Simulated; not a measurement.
# Bands of SnO along high-symmetry lines

SnO in the orthorhombic space group Pmn2₁, with a = 3.318 Å, b = 5.716 Å and c = 3.875 Å. The plot shows bands calculated with the PBEsol functional (a plane-wave cutoff of 420 eV and 8 × 6 × 8 k-points). Dots are the computed points. Zero is the top of the valence band.

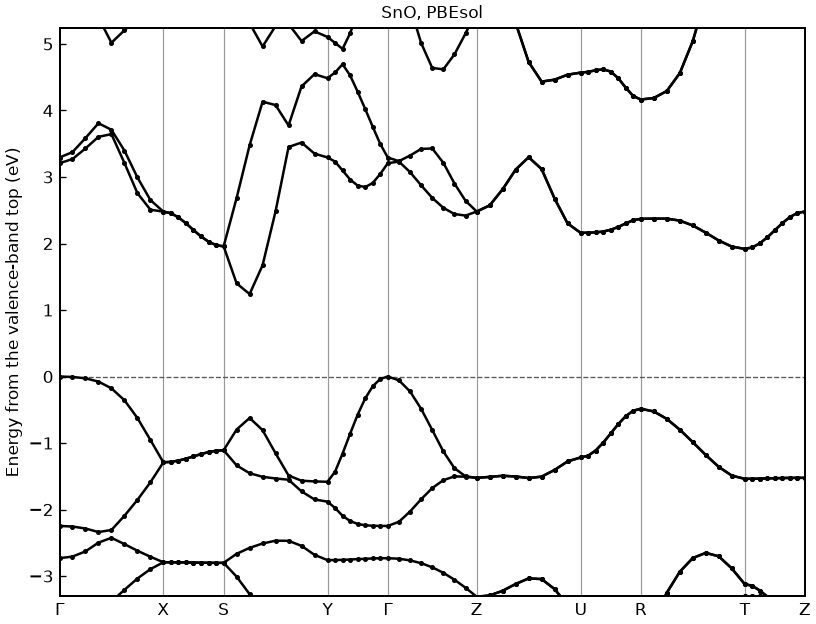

On the lines shown, the highest filled state is at Γ, the lowest empty one between S and Y (about 25 % of the way from S). That makes an indirect gap of 1.24 eV. Vertical transitions start at 1.86 eV, between S and Y (about 25 % of the way from S). PBEsol as a rule gives too small a gap, so the measured one is probably larger. Spin–orbit coupling is left out; with Sn in the crystal it would split and shift some of these bands, gaps included. The run says nothing on whether this crystal structure is the stable one.

Run times and hardware (PBEsol, SnO, 4 atoms, k-mesh 8×6×8, cutoff 420 eV), all on 2 threads of Intel Xeon Platinum 8488C (Sapphire Rapids), shared host:

| run | dense mesh | wall time |
| --- | --- | --- |
| cell relaxation | – | 67 s |
| SCF, dense-mesh levels and bands, from a saved state | 16×10×14 | 30 s |
